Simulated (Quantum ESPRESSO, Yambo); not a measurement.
# AgBr (Bromargyrite): G0W0 with Yambo, start to end, part 3 of 3

How does a plane-wave GW calculation on AgBr (Bromargyrite) run from the first input to the gap?

Quantum ESPRESSO 7.5 and Yambo 5.3.0; PBE and many-body steps on it, plane waves. Known limits of the many-body steps: not at the basis limit; d shell near the gap, gap tends to lie low; no spin-orbit coupling; coarse k mesh.

So far. Step 3 (Bands along the symmetry lines): The gap is 0.676 eV, as in the run before at this level. Step 4 (Empty states on the mesh, 4×4×4 mesh, 585 bands): On this mesh the gap is 0.676 eV.

### Step 6. Screening and self-energy, 4×4×4 mesh, 249 bands, screening to 231.3 eV

G0W0 replaces the xc potential by the self-energy, built once from these orbitals. Only a window of levels is corrected, while the sums run over the empty bands that the input names.

This step: G0W0 on PBE, plane waves, norm-conserving pseudopotentials.

Input file gw2.in:

```
HF_and_locXC
gw0
dyson
ppa
em1d
rim_cut
RandQpts= 1000000
RandGvec= 1 RL
EXXRLvcs= 76 Ry
VXCRLvcs= 304 Ry
Chimod= "HARTREE"
% BndsRnXp
 1 | 249 |
%
NGsBlkXp= 17 Ry
% LongDrXp
 1 | 1 | 1 |
%
% GbndRnge
 1 | 249 |
%
DysSolver= "n"
ExtendOut
PPAPntXp= 27.21138 eV
% QPkrange
 3 | 3 | 17 | 20 |
 1 | 1 | 17 | 20 |
%
```

Started as:

```console
OMP_NUM_THREADS=1 mpirun -n 4 yambo -F gw2.in -J gw2 -C gw2 > gw2.log
```

The program printed:

```text
 Yambo, version 5.3.0

 [02] CORE Variables Setup
 =========================

  [... cell, symmetries and grids as in the set-up ...]

  [02.05] Energies & Occupations
  ==============================

  [X] === General ===
  [X] Electronic Temperature                        :  0.000000  0.000000 [eV K]
  [X] Bosonic    Temperature                        :  0.000000  0.000000 [eV K]
  [X] Finite Temperature mode                       : no
  [X] El. density                                   :  0.74786E+24 [cm-3]
  [X] Fermi Level                                   :  9.392987 [eV]

  [X] === Gaps and Widths ===
  [X] Conduction Band Min                           :  0.676466 [eV]
  [X] Valence Band Max                              :  0.000000 [eV]
  [X] Filled Bands                                  :  18
  [X] Empty Bands                                   :    19   585
  [X] Direct Gap                                    :  2.544364 [eV]
  [X] Direct Gap localized at k                     :  1
  [X] Indirect Gap                                  :  0.676466 [eV]
  [X] Indirect Gap between kpts                     :  3  1
  [X] Last valence band width                       :  2.238986 [eV]
  [X] 1st conduction band width                     :  4.251732 [eV]

 [03] Transferred momenta grid and indexing
 ==========================================

 IBZ Q-points                                      :   8
 BZ  Q-points                                      :   64

 K/Q-points units:
 rlu = crystal or reduced units; cc = cartesian coordinates; iku = interal k-units

 Q [1]          [rlu]:  0.000000  0.000000  0.000000
 Q [2]          [rlu]:  0.87369E-17  0.87369E-17  0.25000
 Q [3]          [rlu]: -0.17474E-16 -0.17474E-16 -0.50000
 Q [4]          [rlu]: -0.27823E-16  0.25000      0.25000
 Q [5]          [rlu]: -0.58773E-17  0.25000      0.50000
 Q [6]          [rlu]: -0.17474E-16  0.25000     -0.25000
 Q [7]          [rlu]:  0.55646E-16 -0.50000     -0.50000
 Q [8]          [rlu]:  0.250000 -0.500000 -0.250000

 [04] Coloumb potential Random Integration (RIM)
 ===============================================

  [04.01] RIM initialization
  ==========================

  * Diagonal components only detected *

  8 x (sBL volume)        :  0.095449 [a.u.]
  sBZ random points       :  1000000
  Points outside the sBZ  :   7987327
  RL volume               :  0.763589 [a.u.]
  Integrated volume       :  0.764801 [a.u.]

  [04.02] RIM integrals
  =====================

  Gamma point sphere radius             :  0.082897 [a.u.]
  Points outside the sphere             :   799513
  [Int_sBZ(q=0) 1/q^2]*(Vol_sBZ)^(-1/3) =:  7.764325
                                 should be <:  7.795600

  Summary of Coulomb integrals for non-metallic bands |Q|[au] RIM/Bare

  Q [1] 0.100000E-4 0.995988 * Q [2] 0.249326 1.066027
  Q [4] 0.287897 1.065367 * Q [6] 0.407147 1.027704
  Q [5] 0.477423 1.020621 * Q [3] 0.498652 1.018189
  Q [7] 0.575793 1.014680 * Q [8] 0.643756 1.011664

 [05] Dipoles
 ============

  [05.01] Setup: observables and procedures
  =========================================

 [06] Dynamic Dielectric Matrix (PPA)
 ====================================

 [WR./gw2//ndb.pp]---------------------------------------------------------------
  Brillouin Zone Q/K grids (IBZ/BZ)                :    8   64    8   64
  RL vectors                                       :   4477 [WF]
  Coulomb cutoff potential                         : none
  Electronic Temperature                           :  0.000000 [K]
  Bosonic    Temperature                           :  0.000000 [K]
  PPA    diel. fun.  energies                      : Perdew, Burke & Ernzerhof(X)+Perdew, Burke & Ernzerhof(C)
  wavefunctions                                    : Perdew, Burke & Ernzerhof(X)+Perdew, Burke & Ernzerhof(C)
  Global Gauge                                     : length
  X matrix size                                    :   411
  X band range                                     :    1  249
  X e/h energy range                               : -1.000000 -1.000000 [eV]
  X Time ordering                                  : R
  X Hxc Kernel                                     : HARTREE
  X Drude frequency                                :  0.000000  0.000000
  X poles                                          :  100.0000 [o/o]
  RL vectors in the sum                            :   4477
  [r,Vnl] included                                 : yes
  Field direction                                  :  0.577350E-5  0.577350E-5  0.577350E-5
  BZ energy Double Grid                            : no
  BZ energy DbGd points                            : 0
  BZ Q point size factor                           : -1.000000
  X Optical Averaged directions                    : none

 [07] Local Exchange-Correlation + Non-Local Fock
 ================================================

 [VXC] Plane waves :  29123
 [EXS] Plane waves :   3719

 QP @ state[ 1 ] K range:  1  1
 QP @ state[ 1 ] b range:  17  20
 QP @ state[ 2 ] K range:  3  3
 QP @ state[ 2 ] b range:  17  20

 [xc] Functional : Perdew, Burke & Ernzerhof(X)+Perdew, Burke & Ernzerhof(C)
 [xc] LIBXC used to calculate xc functional
  PP Number of Atomic Species                      :  2
  NLCC RL compoments                               :  29123
  PP Number of Atomic Species                      :  2
  NLCC RL compoments                               :  29123

 [xc] E_xc :  -26.50061 [Ha]
      E_xc :  -53.00121 [Ry]

  Local XC kind (lXC) : Perdew, Burke & Ernzerhof(X)+Perdew, Burke & Ernzerhof(C)
  Non-Local XC kind (nlXC) : Hartree-Fock

  Corrections @ K [1] :  [eV]
 <17|nlXC|17> = -19.81457 -0.33566E-17 <17|lXC|17> = -14.89958  0.000000
 <18|nlXC|18> = -19.81461  0.28043E-18 <18|lXC|18> = -14.89958  0.000000
 <19|nlXC|19> = -7.855291  0.17582E-17 <19|lXC|19> = -11.58100  0.000000
 <20|nlXC|20> = -6.470592  0.19237E-17 <20|lXC|20> = -11.58770  0.000000

  Corrections @ K [3] :  [eV]
 <17|nlXC|17> = -26.08885 -0.96392E-17 <17|lXC|17> = -20.90963  0.37763E-15
 <18|nlXC|18> = -26.08887 -0.30880E-17 <18|lXC|18> = -20.90963  0.000000
 <19|nlXC|19> = -5.381687 -0.87890E-18 <19|lXC|19> = -9.309768  0.18882E-15
 <20|nlXC|20> = -9.470414 -0.14922E-17 <20|lXC|20> = -14.51292  0.000000

 [08] Dyson equation: Newton solver
 ==================================

  [08.01] G0W0 (W PPA)
  ====================

  [  GW  ] Bands range     :    1  249
  [GW/PPA] G damping       :  0.100000 [eV]

  QP @ state[ 1 ] K range:  1  1
  QP @ state[ 1 ] b range:  17  20
  QP @ state[ 2 ] K range:  3  3
  QP @ state[ 2 ] b range:  17  20

   Sc/G bands                                       :    1  249
   Sc/G damping                                     :  0.100000 ev
   Sc bands terminator                              : no
   Sx RL components                                 :   3719

   QP @ state[ 1 ] K range                          :  1  1
   QP @ state[ 1 ] b range                          :  17  20
   QP @ state[ 2 ] K range                          :  3  3
   QP @ state[ 2 ] b range                          :  17  20
   GF energies kind                                 : Perdew, Burke & Ernzerhof(X)+Perdew, Burke & Ernzerhof(C)
   GF WF`s kind                                     : Perdew, Burke & Ernzerhof(X)+Perdew, Burke & Ernzerhof(C)
   Xs energies kind                                 : Perdew, Burke & Ernzerhof(X)+Perdew, Burke & Ernzerhof(C)
   Xs WF`s kind                                     : Perdew, Burke & Ernzerhof(X)+Perdew, Burke & Ernzerhof(C)

 [11] Game Over & Game summary
```

Numbers from this step:

| Quantity | Value |
| --- | --- |
| G0W0 gap on the points computed | 2.105 eV |
| starting gap on the mesh | 0.6765 eV |
| k of the valence top | 0, 0, -0.5 |
| k of the conduction bottom | 0, 0, 0 |
| least direct G0W0 gap on the computed points | 4.469 eV |
| Z at the valence top | 0.8009 |
| Z at the conduction bottom | 0.8276 |

The gap on the mesh goes from 0.68 eV to 2.10 eV, a correction of +1.43 eV.

Limits: finite bands, cutoff and mesh; d shell near the gap, gap tends to lie low; no spin-orbit coupling; coarse k mesh. v1 is the top filled band, c1 the lowest empty one. The levels before and after the correction (eV, zero at the valence-band top of each column):

|  | conduction bottom | valence top |
| --- | --- | --- |
| Kohn-Sham | 0.68 | 0.00 |
| G0W0 | 2.10 | 0.00 |

|  | level | energy (eV) |
| --- | --- | --- |
| Kohn-Sham | Γ v2-v1 | -1.868 |
| Kohn-Sham | Γ c1 | 0.676 |
| Kohn-Sham | Γ c2 | 9.933 |
| Kohn-Sham | (0 0 -0.5) v2-v1 | 0.000 |
| Kohn-Sham | (0 0 -0.5) c1 | 3.790 |
| Kohn-Sham | (0 0 -0.5) c2 | 6.489 |
| G0W0 | Γ v2-v1 | -2.364 |
| G0W0 | Γ c1 | 2.105 |
| G0W0 | Γ c2 | 11.922 |
| G0W0 | (0 0 -0.5) v2-v1 | 0.000 |
| G0W0 | (0 0 -0.5) c1 | 5.234 |
| G0W0 | (0 0 -0.5) c2 | 7.985 |

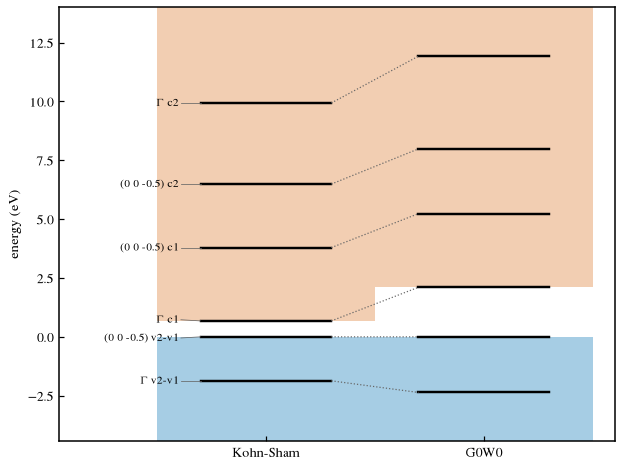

Levels before and after the correction. Shaded: valence and conduction bands.

### Step 7. Where the time went

Times are wall times on the hardware named with each run, good to a factor of about two.

| step | time | memory (GiB) |
| --- | --- | --- |
| ground state | 7.9 s | 0.29 |
| bands along the symmetry lines | 5.2 s | 0.26 |
| empty states on the mesh | 76 s | 1.1 |

### Step 8. What came out

| Property | Result |
| --- | --- |
| PBE gap | 0.68 eV, indirect |
| G0W0 gap on the mesh | 2.10 eV |
| GW settings | 4×4×4 mesh, 249 bands, screening to 231.3 eV, Godby-Needs plasmon pole |
| known limits | not at the basis limit; d shell near the gap, gap tends to lie low; no spin-orbit coupling; coarse k mesh |

**Reading.** G0W0 moves the gap on the mesh from 0.68 eV to 2.10 eV (+1.43 eV), with Z of 0.80 and 0.83 at the edges. Only 2 of the mesh's irreducible points were corrected, so a valley elsewhere could overtake. The dearest step here is «screening and self-energy». Bands and cutoff are finite, so the gap is not at the basis limit. The miss can reach some tenths of an eV and take either sign; the mesh is an error of its own. In the G0W0 run levels were corrected at 2 k points alone, so a gap called «on the mesh» is the least over those, and an edge elsewhere would be missed. The 4×4×4 mesh is coarse for this cell, which bears on the long-range parts of exchange and screening. A d shell, filled or nearly so, lies near the gap. One-shot GW converges very slowly in bands there, not always from below, and on a semilocal start the gap tends to come out low; starts rich in exact exchange can overshoot instead. The many-body steps are scalar-relativistic: spin-orbit coupling is not in them.

[Paths, hosts, dates, memory and timing lines, banners, echoed tables and standing remarks are left out of the program output.]

[Logs are printed without paths, hosts, clocks, repeated set-up lines and the standing remarks that a program may print on its own settings, such as how far it seeks lower states.]

[Runs of the session that timed out or met a known fault of the program may be left out.]

[Hosts, paths, dates, database ids (printed as entryN), source tags and the programs' standing remarks are cut or masked in the printed files.]
